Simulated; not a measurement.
# CH₄Si (triplet): PBE, r2SCAN, PBE0, B3LYP, CAM-B3LYP over vertical spin and charge gaps and displaced geometries, cc-pVDZ

Aim: run CH₄Si (triplet) with these functionals over vertical spin and charge gaps and displaced geometries, and hold them against the top wave-function level at the same points.

The runs use an electronic-structure code, Gaussian basis; cc-pVDZ, all electrons in the functionals.

The runs, in order: PBE, r2SCAN, PBE0, B3LYP, CAM-B3LYP, at charge 0, triplet; charge 0, singlet; charge 0, quintet; charge 1, doublet; charge 1, quartet; displaced geometry v1; displaced geometry v2 (not every functional at every point).

17 further runs of the same task are left out: 4 that didn't finish, 13 set aside as unsound or not needed. Runs told in other sessions of the task aren't counted.

### 1 What is computed

The geometry is a PBE0/def2-TZVP stationary point (not a proven minimum).

6 atoms, charge 0, spin multiplicity 3.

Atoms are counted from 1 here; the program's logs count them from 0.

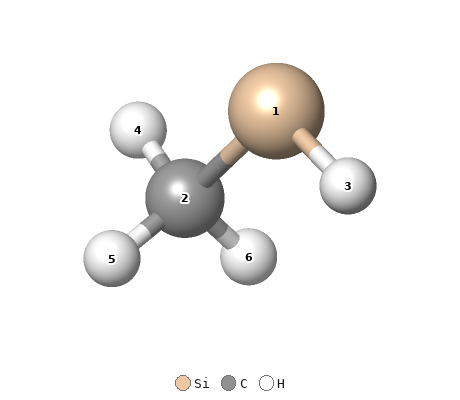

The geometry (silicon light orange, carbon grey, hydrogen white); atoms are numbered from 1 in the order of the file.

No dispersion term is added. B3LYP takes the VWN-RPA correlation.

The geometry shown and the zero of energy belong to the point charge 0, triplet. The yardstick, UCCSDT(Q), and other wave-function levels (R restricted, U unrestricted, valence and pair active spaces) come from earlier runs.

### 2 PBE, charge 0, triplet

in.yaml

```yaml
crystal:
  periodic: [false, false, false]
  atoms:
    - {symbol: Si, position_ang: [0.000000, -0.086402, 0.646481]}
    - {symbol: C, position_ang: [0.000000, 0.079187, -1.230736]}
    - {symbol: H, position_ang: [0.000000, 1.148798, 1.480897]}
    - {symbol: H, position_ang: [0.000000, -0.911108, -1.689492]}
    - {symbol: H, position_ang: [0.890815, 0.613122, -1.569773]}
    - {symbol: H, position_ang: [-0.890815, 0.613122, -1.569773]}
basis:
  gaussian: {orbitals: cc-pVDZ}
magnetization: {spin_polarized: true, initial_magnetization: 2}
hamiltonian: {xc: {name: PBE}}
output: {orbitals: {seedname: orbitals}}
```

The run is started by

```
> dft run in.yaml --threads 1 --pin off --events-out ev --progress --plain --max-ram 2393MiB
```

The log of the run, cut to the lines that bear on the results:

```text
Functional definition: PBE
  name "PBE"
  cite "Perdew, Burke & Ernzerhof, Phys. Rev. Lett. 77, 3865 (1996) doi:10.1103/PhysRevLett.77.3865"
  parent pbe
[...]
650 factors; their error is unknown
[...]
mean field -8971.30179535 eV, -329.6892600124 hartree, gradient 3.8e-5 eV, S^2 2.002439; 0 other end points of the search recorded, 0 dependent functions left out
reference -8971.30182672 eV, -329.6892611653 hartree; 13, 11 occupied and 39, 41 virtual orbitals, 650 factors
Total energy: -8971.30182672 eV, -329.6892611653 hartree
```

Run time: 1 s. Hardware: 1 thread of AMD EPYC 7B13, shared host.

From the report: ⟨S²⟩ of the determinant 2.002 (pure triplet: 2.00).

### 3 PBE, charge 0, singlet

Changes to in.yaml since step 2:

```diff
@@ -11,3 +11,3 @@
   gaussian: {orbitals: cc-pVDZ}
-magnetization: {spin_polarized: true, initial_magnetization: 2}
+magnetization: {spin_polarized: true, initial_magnetization: 0}
 hamiltonian: {xc: {name: PBE}}
```

Same command.

The log of the run, cut to the lines that bear on the results:

```text
Functional definition: PBE
  name "PBE"
  cite "Perdew, Burke & Ernzerhof, Phys. Rev. Lett. 77, 3865 (1996) doi:10.1103/PhysRevLett.77.3865"
  parent pbe
[...]
650 factors; their error is unknown
[...]
mean field -8971.70636995 eV, -329.7041278548 hartree, gradient 2.3e-5 eV, S^2 0.370621; 8 other end points of the search recorded, 0 dependent functions left out
reference -8971.70639946 eV, -329.7041289391 hartree; 12, 12 occupied and 40, 40 virtual orbitals, 650 factors
Total energy: -8971.70639946 eV, -329.7041289391 hartree
```

Wall time 3.5 s (1 thread of AMD EPYC 7B13, shared host).

From the report: ⟨S²⟩ of the determinant 0.371 (pure singlet: 0.00).

From charge 0, triplet: -0.405 eV.

### 4 PBE, charge 0, quintet

Changes to in.yaml since step 3:

```diff
@@ -11,3 +11,3 @@
   gaussian: {orbitals: cc-pVDZ}
-magnetization: {spin_polarized: true, initial_magnetization: 0}
+magnetization: {spin_polarized: true, initial_magnetization: 4}
 hamiltonian: {xc: {name: PBE}}
```

Same command.

The log of the run, cut to the lines that bear on the results:

```text
Functional definition: PBE
  name "PBE"
  cite "Perdew, Burke & Ernzerhof, Phys. Rev. Lett. 77, 3865 (1996) doi:10.1103/PhysRevLett.77.3865"
  parent pbe
[...]
650 factors; their error is unknown
[...]
mean field -8963.42467033 eV, -329.3997810072 hartree, gradient 3.6e-5 eV, S^2 6.002029; 3 other end points of the search recorded, 0 dependent functions left out
reference -8963.42470297 eV, -329.3997822068 hartree; 14, 10 occupied and 38, 42 virtual orbitals, 650 factors
Total energy: -8963.42470297 eV, -329.3997822068 hartree
```

Run time: 2 s. Hardware: 1 thread of AMD EPYC 7B13, shared host.

From the report: ⟨S²⟩ of the determinant 6.002 (pure quintet: 6.00).

From charge 0, triplet: +7.877 eV.

### 5 PBE, charge 1, doublet

Changes to in.yaml since step 4:

```diff
@@ -11,3 +11,4 @@
   gaussian: {orbitals: cc-pVDZ}
-magnetization: {spin_polarized: true, initial_magnetization: 4}
+total_charge: 1
+magnetization: {spin_polarized: true, initial_magnetization: 1}
 hamiltonian: {xc: {name: PBE}}
```

Launched as before.

The log of the run, cut to the lines that bear on the results:

```text
Functional definition: PBE
  name "PBE"
  cite "Perdew, Burke & Ernzerhof, Phys. Rev. Lett. 77, 3865 (1996) doi:10.1103/PhysRevLett.77.3865"
  parent pbe
[...]
650 factors; their error is unknown
[...]
mean field -8963.95237086 eV, -329.4191736441 hartree, gradient 2.8e-5 eV, S^2 0.751457; 0 other end points of the search recorded, 0 dependent functions left out
reference -8963.95240030 eV, -329.4191747259 hartree; 12, 11 occupied and 40, 41 virtual orbitals, 650 factors
Total energy: -8963.95240030 eV, -329.4191747259 hartree
```

Wall time 1.1 s (1 thread of AMD EPYC 7B13, shared host).

From the report: ⟨S²⟩ of the determinant 0.751 (pure doublet: 0.75).

From charge 0, triplet: +7.349 eV.

### 6 PBE, charge 1, quartet

Changes to in.yaml since step 5:

```diff
@@ -12,3 +12,3 @@
 total_charge: 1
-magnetization: {spin_polarized: true, initial_magnetization: 1}
+magnetization: {spin_polarized: true, initial_magnetization: 3}
 hamiltonian: {xc: {name: PBE}}
```

Same command.

The log of the run, cut to the lines that bear on the results:

```text
Functional definition: PBE
  name "PBE"
  cite "Perdew, Burke & Ernzerhof, Phys. Rev. Lett. 77, 3865 (1996) doi:10.1103/PhysRevLett.77.3865"
  parent pbe
[...]
650 factors; their error is unknown
[...]
mean field -8959.77672134 eV, -329.2657213544 hartree, gradient 1.5e-5 eV, S^2 3.752326; 3 other end points of the search recorded, 0 dependent functions left out
reference -8959.77675209 eV, -329.2657224843 hartree; 13, 10 occupied and 39, 42 virtual orbitals, 650 factors
Total energy: -8959.77675209 eV, -329.2657224843 hartree
```

It took 2.4 s on 1 thread of AMD EPYC 7B13, shared host.

From the report: ⟨S²⟩ of the determinant 3.752 (pure quartet: 3.75).

From charge 0, triplet: +11.525 eV.

### 7 PBE, displaced geometry v1

in.yaml

```yaml
crystal:
  periodic: [false, false, false]
  atoms:
    - {symbol: Si, position_ang: [0.003444, -0.082090, 0.653889]}
    - {symbol: C, position_ang: [0.002611, 0.067356, -1.234481]}
    - {symbol: H, position_ang: [0.050575, 1.196278, 1.434539]}
    - {symbol: H, position_ang: [-0.052202, -0.926443, -1.706048]}
    - {symbol: H, position_ang: [0.796229, 0.613967, -1.637817]}
    - {symbol: H, position_ang: [-0.921691, 0.600948, -1.600634]}
basis:
  gaussian: {orbitals: cc-pVDZ}
magnetization: {spin_polarized: true, initial_magnetization: 2}
hamiltonian: {xc: {name: PBE}}
output: {orbitals: {seedname: orbitals}}
```

Launched as before.

The log of the run, cut to the lines that bear on the results:

```text
Functional definition: PBE
  name "PBE"
  cite "Perdew, Burke & Ernzerhof, Phys. Rev. Lett. 77, 3865 (1996) doi:10.1103/PhysRevLett.77.3865"
  parent pbe
[...]
650 factors; their error is unknown
[...]
mean field -8971.21056456 eV, -329.6859073427 hartree, gradient 5.8e-5 eV, S^2 2.002404; 0 other end points of the search recorded, 0 dependent functions left out
reference -8971.21059595 eV, -329.6859084962 hartree; 13, 11 occupied and 39, 41 virtual orbitals, 650 factors
Total energy: -8971.21059595 eV, -329.6859084962 hartree
```

Run time: 1 s. Hardware: 1 thread of AMD EPYC 7B13, shared host.

From the report: ⟨S²⟩ of the determinant 2.002 (pure triplet: 2.00).

From charge 0, triplet: +0.091 eV.

### 8 PBE, displaced geometry v2

in.yaml

```yaml
crystal:
  periodic: [false, false, false]
  atoms:
    - {symbol: Si, position_ang: [0.048902, -0.082285, 0.646032]}
    - {symbol: C, position_ang: [-0.115972, 0.091677, -1.219591]}
    - {symbol: H, position_ang: [-0.039352, 1.128865, 1.483861]}
    - {symbol: H, position_ang: [0.043756, -0.986311, -1.668314]}
    - {symbol: H, position_ang: [0.831513, 0.518786, -1.651477]}
    - {symbol: H, position_ang: [-0.816587, 0.539049, -1.632512]}
basis:
  gaussian: {orbitals: cc-pVDZ}
magnetization: {spin_polarized: true, initial_magnetization: 2}
hamiltonian: {xc: {name: PBE}}
output: {orbitals: {seedname: orbitals}}
```

Launched as before.

The log of the run, cut to the lines that bear on the results:

```text
Functional definition: PBE
  name "PBE"
  cite "Perdew, Burke & Ernzerhof, Phys. Rev. Lett. 77, 3865 (1996) doi:10.1103/PhysRevLett.77.3865"
  parent pbe
[...]
650 factors; their error is unknown
[...]
mean field -8970.35692593 eV, -329.6545367014 hartree, gradient 5.0e-5 eV, S^2 2.002427; 0 other end points of the search recorded, 0 dependent functions left out
reference -8970.35695627 eV, -329.6545378167 hartree; 13, 11 occupied and 39, 41 virtual orbitals, 650 factors
Total energy: -8970.35695627 eV, -329.6545378167 hartree
```

Wall time 1 s (1 thread of AMD EPYC 7B13, shared host).

From the report: ⟨S²⟩ of the determinant 2.002 (pure triplet: 2.00).

From charge 0, triplet: +0.945 eV.

### 9 r2SCAN, charge 0, triplet

in.yaml

```yaml
crystal:
  periodic: [false, false, false]
  atoms:
    - {symbol: Si, position_ang: [0.000000, -0.086402, 0.646481]}
    - {symbol: C, position_ang: [0.000000, 0.079187, -1.230736]}
    - {symbol: H, position_ang: [0.000000, 1.148798, 1.480897]}
    - {symbol: H, position_ang: [0.000000, -0.911108, -1.689492]}
    - {symbol: H, position_ang: [0.890815, 0.613122, -1.569773]}
    - {symbol: H, position_ang: [-0.890815, 0.613122, -1.569773]}
basis:
  gaussian: {orbitals: cc-pVDZ}
magnetization: {spin_polarized: true, initial_magnetization: 2}
hamiltonian: {xc: {name: r2SCAN}}
output: {forces: true}
```

Launched as before.

The log of the run:

```text
Functional definition: r2SCAN
  name "r2SCAN"
  cite "Furness, Kaplan, Ning, Perdew & Sun, J. Phys. Chem. Lett. 11, 8208 (2020) doi:10.1021/acs.jpclett.0c02405"
  cite "Furness, Kaplan, Ning, Perdew & Sun, J. Phys. Chem. Lett. 11, 9248 (2020) doi:10.1021/acs.jpclett.0c03077"
  parent r2scan
  parameter k0 = 0.174
  parameter k1 = 0.065
  parameter a1 = 4.9479
  exchange = r2scan_x(k0 = k0, k1 = k1, a1 = a1)
  correlation = r2scan_c
650 factors; their error is unknown
mean field evaluation 1: about -8970.3763 eV, gradient 3.3e1 eV
mean field evaluation 2: about -8962.8191 eV, gradient 4.5e1 eV
mean field evaluation 4: about -8975.7354 eV, gradient 8.2e-1 eV
mean field evaluation 8: about -8975.7290 eV, gradient 9.3e-2 eV
mean field evaluation 16: about -8975.7291 eV, gradient 2.3e-5 eV
mean field -8975.72906340 eV, -329.8519591124 hartree, gradient 2.3e-5 eV, S^2 2.004525; 0 other end points of the search recorded, 0 dependent functions left out
the calculation of the forces begins
reference -8975.72907325 eV, -329.8519594743 hartree; 13, 11 occupied and 39, 41 virtual orbitals, 650 factors
Total energy: -8975.72907325 eV, -329.8519594743 hartree
Atom 0 at     0.000000    -0.086402     0.646481 Å, force    -0.000000    -0.165772     0.157739 eV/Å
Atom 1 at     0.000000     0.079187    -1.230736 Å, force     0.000000    -0.021362     0.103563 eV/Å
Atom 2 at     0.000000     1.148798     1.480897 Å, force     0.000000     0.157027     0.120043 eV/Å
Atom 3 at     0.000000    -0.911108    -1.689492 Å, force    -0.000000    -0.280998    -0.157047 eV/Å
Atom 4 at     0.890815     0.613122    -1.569773 Å, force     0.265839     0.155553    -0.112149 eV/Å
Atom 5 at    -0.890815     0.613122    -1.569773 Å, force    -0.265839     0.155553    -0.112149 eV/Å
Dipole moment:     0.000000     0.008327    -0.217344 e Å
```

It took 2.6 s on 1 thread of AMD EPYC 7B13, shared host.

From the report: ⟨S²⟩ of the determinant 2.005 (pure triplet: 2.00).

### 10 r2SCAN, charge 0, singlet

Changes to in.yaml since step 9:

```diff
@@ -11,4 +11,3 @@
   gaussian: {orbitals: cc-pVDZ}
-magnetization: {spin_polarized: true, initial_magnetization: 2}
+magnetization: {spin_polarized: true, initial_magnetization: 0}
 hamiltonian: {xc: {name: r2SCAN}}
-output: {forces: true}
```

The command is unchanged.

The log of the run, cut to the lines that bear on the results:

```text
Functional definition: r2SCAN
  name "r2SCAN"
  cite "Furness, Kaplan, Ning, Perdew & Sun, J. Phys. Chem. Lett. 11, 8208 (2020) doi:10.1021/acs.jpclett.0c02405"
  cite "Furness, Kaplan, Ning, Perdew & Sun, J. Phys. Chem. Lett. 11, 9248 (2020) doi:10.1021/acs.jpclett.0c03077"
  parent r2scan
[...]
650 factors; their error is unknown
[...]
mean field -8976.02075352 eV, -329.8626785264 hartree, gradient 2.3e-5 eV, S^2 0.556125; 4 other end points of the search recorded, 0 dependent functions left out
reference -8976.02076302 eV, -329.8626788756 hartree; 12, 12 occupied and 40, 40 virtual orbitals, 650 factors
Total energy: -8976.02076302 eV, -329.8626788756 hartree
```

Wall time 8 s (1 thread of AMD EPYC 7B13, shared host).

From the report: ⟨S²⟩ of the determinant 0.556 (pure singlet: 0.00). The determinant of r2SCAN (⟨S²⟩ 0.56) is far from a pure spin state, so its energy mixes those of several spin states; that is harmless only where they are near-degenerate.

From charge 0, triplet: -0.292 eV.

### 11 r2SCAN, charge 0, quintet

Changes to in.yaml since step 10:

```diff
@@ -11,3 +11,4 @@
   gaussian: {orbitals: cc-pVDZ}
-magnetization: {spin_polarized: true, initial_magnetization: 0}
+magnetization: {spin_polarized: true, initial_magnetization: 4}
 hamiltonian: {xc: {name: r2SCAN}}
+output: {forces: true}
```

Same command.

The log of the run:

```text
Functional definition: r2SCAN
  name "r2SCAN"
  cite "Furness, Kaplan, Ning, Perdew & Sun, J. Phys. Chem. Lett. 11, 8208 (2020) doi:10.1021/acs.jpclett.0c02405"
  cite "Furness, Kaplan, Ning, Perdew & Sun, J. Phys. Chem. Lett. 11, 9248 (2020) doi:10.1021/acs.jpclett.0c03077"
  parent r2scan
  parameter k0 = 0.174
  parameter k1 = 0.065
  parameter a1 = 4.9479
  exchange = r2scan_x(k0 = k0, k1 = k1, a1 = a1)
  correlation = r2scan_c
650 factors; their error is unknown
mean field evaluation 1: about -8963.1818 eV, gradient 2.9e1 eV
mean field evaluation 2: about -8951.4105 eV, gradient 4.7e1 eV
mean field evaluation 4: about -8967.1670 eV, gradient 7.4e0 eV
mean field evaluation 8: about -8967.7385 eV, gradient 1.6e-1 eV
mean field evaluation 16: about -8967.7249 eV, gradient 1.5e-3 eV
mean field evaluation 32: about -8967.5788 eV, gradient 1.4e0 eV
mean field -8967.72488170 eV, -329.5578108602 hartree, gradient 5.4e-5 eV, S^2 6.004164; 3 other end points of the search recorded, 0 dependent functions left out
the calculation of the forces begins
reference -8967.72489210 eV, -329.5578112425 hartree; 14, 10 occupied and 38, 42 virtual orbitals, 650 factors
Total energy: -8967.72489210 eV, -329.5578112425 hartree
Atom 0 at     0.000000    -0.086402     0.646481 Å, force     0.000000    -1.008047     2.229525 eV/Å
Atom 1 at     0.000000     0.079187    -1.230736 Å, force     0.000000     0.399123    -6.001596 eV/Å
Atom 2 at     0.000000     1.148798     1.480897 Å, force    -0.000000     1.686054     2.847366 eV/Å
Atom 3 at     0.000000    -0.911108    -1.689492 Å, force    -0.000000    -1.633730    -0.046116 eV/Å
Atom 4 at     0.890815     0.613122    -1.569773 Å, force     0.442044     0.278300     0.485410 eV/Å
Atom 5 at    -0.890815     0.613122    -1.569773 Å, force    -0.442044     0.278300     0.485410 eV/Å
Dipole moment:     0.000000     0.016559    -0.384394 e Å
```

Wall time 4.1 s (1 thread of AMD EPYC 7B13, shared host).

From the report: ⟨S²⟩ of the determinant 6.004 (pure quintet: 6.00).

From charge 0, triplet: +8.004 eV.

### 12 r2SCAN, charge 1, doublet

Changes to in.yaml since step 11:

```diff
@@ -11,3 +11,4 @@
   gaussian: {orbitals: cc-pVDZ}
-magnetization: {spin_polarized: true, initial_magnetization: 4}
+total_charge: 1
+magnetization: {spin_polarized: true, initial_magnetization: 1}
 hamiltonian: {xc: {name: r2SCAN}}
```

The command is unchanged.

The log of the run:

```text
Functional definition: r2SCAN
  name "r2SCAN"
  cite "Furness, Kaplan, Ning, Perdew & Sun, J. Phys. Chem. Lett. 11, 8208 (2020) doi:10.1021/acs.jpclett.0c02405"
  cite "Furness, Kaplan, Ning, Perdew & Sun, J. Phys. Chem. Lett. 11, 9248 (2020) doi:10.1021/acs.jpclett.0c03077"
  parent r2scan
  parameter k0 = 0.174
  parameter k1 = 0.065
  parameter a1 = 4.9479
  exchange = r2scan_x(k0 = k0, k1 = k1, a1 = a1)
  correlation = r2scan_c
650 factors; their error is unknown
mean field evaluation 1: about -8955.1330 eV, gradient 5.0e1 eV
mean field evaluation 2: about -8889.1508 eV, gradient 9.2e1 eV
mean field evaluation 4: about -8968.0945 eV, gradient 4.0e0 eV
mean field evaluation 8: about -8968.2151 eV, gradient 1.1e-1 eV
mean field evaluation 16: about -8968.2000 eV, gradient 5.6e-5 eV
mean field -8968.20000894 eV, -329.5752714641 hartree, gradient 5.4e-5 eV, S^2 0.752918; 0 other end points of the search recorded, 0 dependent functions left out
the calculation of the forces begins
reference -8968.20001866 eV, -329.5752718216 hartree; 12, 11 occupied and 40, 41 virtual orbitals, 650 factors
Total energy: -8968.20001866 eV, -329.5752718216 hartree
Atom 0 at     0.000000    -0.086402     0.646481 Å, force    -0.000000     0.114969    -1.057736 eV/Å
Atom 1 at     0.000000     0.079187    -1.230736 Å, force     0.000000    -0.746610     0.892279 eV/Å
Atom 2 at     0.000000     1.148798     1.480897 Å, force     0.000000     0.190211     0.216725 eV/Å
Atom 3 at     0.000000    -0.911108    -1.689492 Å, force    -0.000000    -0.325609    -0.158332 eV/Å
Atom 4 at     0.890815     0.613122    -1.569773 Å, force     0.417816     0.383520     0.053532 eV/Å
Atom 5 at    -0.890815     0.613122    -1.569773 Å, force    -0.417816     0.383520     0.053532 eV/Å
Dipole moment:    -0.000000     0.003388     0.208590 e Å
```

Run time: 2.4 s. Hardware: 1 thread of AMD EPYC 7B13, shared host.

From the report: ⟨S²⟩ of the determinant 0.753 (pure doublet: 0.75).

From charge 0, triplet: +7.529 eV.

### 13 r2SCAN, charge 1, quartet

Changes to in.yaml since step 12:

```diff
@@ -12,4 +12,3 @@
 total_charge: 1
-magnetization: {spin_polarized: true, initial_magnetization: 1}
+magnetization: {spin_polarized: true, initial_magnetization: 3}
 hamiltonian: {xc: {name: r2SCAN}}
-output: {forces: true}
```

Same command.

The log of the run, cut to the lines that bear on the results:

```text
Functional definition: r2SCAN
  name "r2SCAN"
  cite "Furness, Kaplan, Ning, Perdew & Sun, J. Phys. Chem. Lett. 11, 8208 (2020) doi:10.1021/acs.jpclett.0c02405"
  cite "Furness, Kaplan, Ning, Perdew & Sun, J. Phys. Chem. Lett. 11, 9248 (2020) doi:10.1021/acs.jpclett.0c03077"
  parent r2scan
[...]
650 factors; their error is unknown
[...]
mean field -8964.12020491 eV, -329.4253414317 hartree, gradient 2.6e-5 eV, S^2 3.755686; 0 other end points of the search recorded, 0 dependent functions left out
reference -8964.12021479 eV, -329.4253417945 hartree; 13, 10 occupied and 39, 42 virtual orbitals, 650 factors
Total energy: -8964.12021479 eV, -329.4253417945 hartree
```

It took 2.2 s on 1 thread of AMD EPYC 7B13, shared host.

From the report: ⟨S²⟩ of the determinant 3.756 (pure quartet: 3.75).

From charge 0, triplet: +11.609 eV.

### 14 r2SCAN, displaced geometry v1

in.yaml

```yaml
crystal:
  periodic: [false, false, false]
  atoms:
    - {symbol: Si, position_ang: [0.003444, -0.082090, 0.653889]}
    - {symbol: C, position_ang: [0.002611, 0.067356, -1.234481]}
    - {symbol: H, position_ang: [0.050575, 1.196278, 1.434539]}
    - {symbol: H, position_ang: [-0.052202, -0.926443, -1.706048]}
    - {symbol: H, position_ang: [0.796229, 0.613967, -1.637817]}
    - {symbol: H, position_ang: [-0.921691, 0.600948, -1.600634]}
basis:
  gaussian: {orbitals: cc-pVDZ}
magnetization: {spin_polarized: true, initial_magnetization: 2}
hamiltonian: {xc: {name: r2SCAN}}
output: {forces: true}
```

The command is unchanged.

The log of the run:

```text
Functional definition: r2SCAN
  name "r2SCAN"
  cite "Furness, Kaplan, Ning, Perdew & Sun, J. Phys. Chem. Lett. 11, 8208 (2020) doi:10.1021/acs.jpclett.0c02405"
  cite "Furness, Kaplan, Ning, Perdew & Sun, J. Phys. Chem. Lett. 11, 9248 (2020) doi:10.1021/acs.jpclett.0c03077"
  parent r2scan
  parameter k0 = 0.174
  parameter k1 = 0.065
  parameter a1 = 4.9479
  exchange = r2scan_x(k0 = k0, k1 = k1, a1 = a1)
  correlation = r2scan_c
650 factors; their error is unknown
mean field evaluation 1: about -8970.1817 eV, gradient 3.3e1 eV
mean field evaluation 2: about -8962.2194 eV, gradient 4.6e1 eV
mean field evaluation 4: about -8975.6425 eV, gradient 8.2e-1 eV
mean field evaluation 8: about -8975.6360 eV, gradient 9.7e-2 eV
mean field evaluation 16: about -8975.6361 eV, gradient 3.0e-5 eV
mean field -8975.63610697 eV, -329.8485430264 hartree, gradient 3.0e-5 eV, S^2 2.004427; 0 other end points of the search recorded, 0 dependent functions left out
the calculation of the forces begins
reference -8975.63611688 eV, -329.8485433907 hartree; 13, 11 occupied and 39, 41 virtual orbitals, 650 factors
Total energy: -8975.63611688 eV, -329.8485433907 hartree
Atom 0 at     0.003444    -0.082090     0.653889 Å, force     0.084208     0.139926    -0.121582 eV/Å
Atom 1 at     0.002611     0.067356    -1.234481 Å, force    -2.664535    -0.725347     0.149756 eV/Å
Atom 2 at     0.050575     1.196278     1.434539 Å, force    -0.013777    -0.000841     0.119969 eV/Å
Atom 3 at    -0.052202    -0.926443    -1.706048 Å, force     0.198061    -0.025187     0.033944 eV/Å
Atom 4 at     0.796229     0.613967    -1.637817 Å, force     1.985134     0.956442    -0.637038 eV/Å
Atom 5 at    -0.921691     0.600948    -1.600634 Å, force     0.410909    -0.344992     0.454950 eV/Å
Dipole moment:    -0.012780    -0.003313    -0.202461 e Å
```

Wall time 2.6 s (1 thread of AMD EPYC 7B13, shared host).

From the report: ⟨S²⟩ of the determinant 2.004 (pure triplet: 2.00).

From charge 0, triplet: +0.093 eV.

(Continued in part 2 of 3.)
